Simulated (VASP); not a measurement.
# Al(211): layer-resolved density of states

A slab of Al with (211) faces, 16 atomic layers thick. Calculated in VASP with the PBEsol functional (a plane-wave cutoff of 300 eV and 11 × 11 × 1 k-points). Curves are smoothed (Gaussian, σ = 0.2 eV) and count the spheres around the atoms.

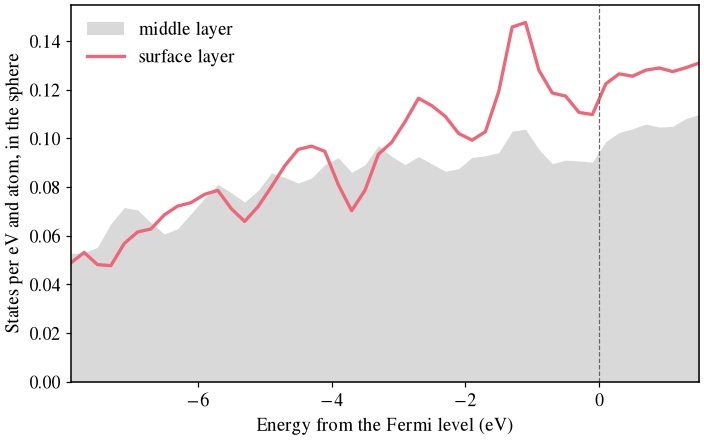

Between −7.9 eV and the Fermi level the surface layer's states are centred at −3.42 eV, the middle layer's at −3.69 eV. At the Fermi level the two layers have 0.12 and 0.094 states per eV and atom. The work function is 4.16 eV.

So thin a slab has no true bulk in its middle.

Cost of the run (VASP, SCF, bands and DOS, PBEsol, Al, 16 atoms, k-mesh 11×11×1, cutoff 300 eV): 13 min of wall time on 4 MPI ranks of AMD EPYC 7R43 (Zen 3), shared host.
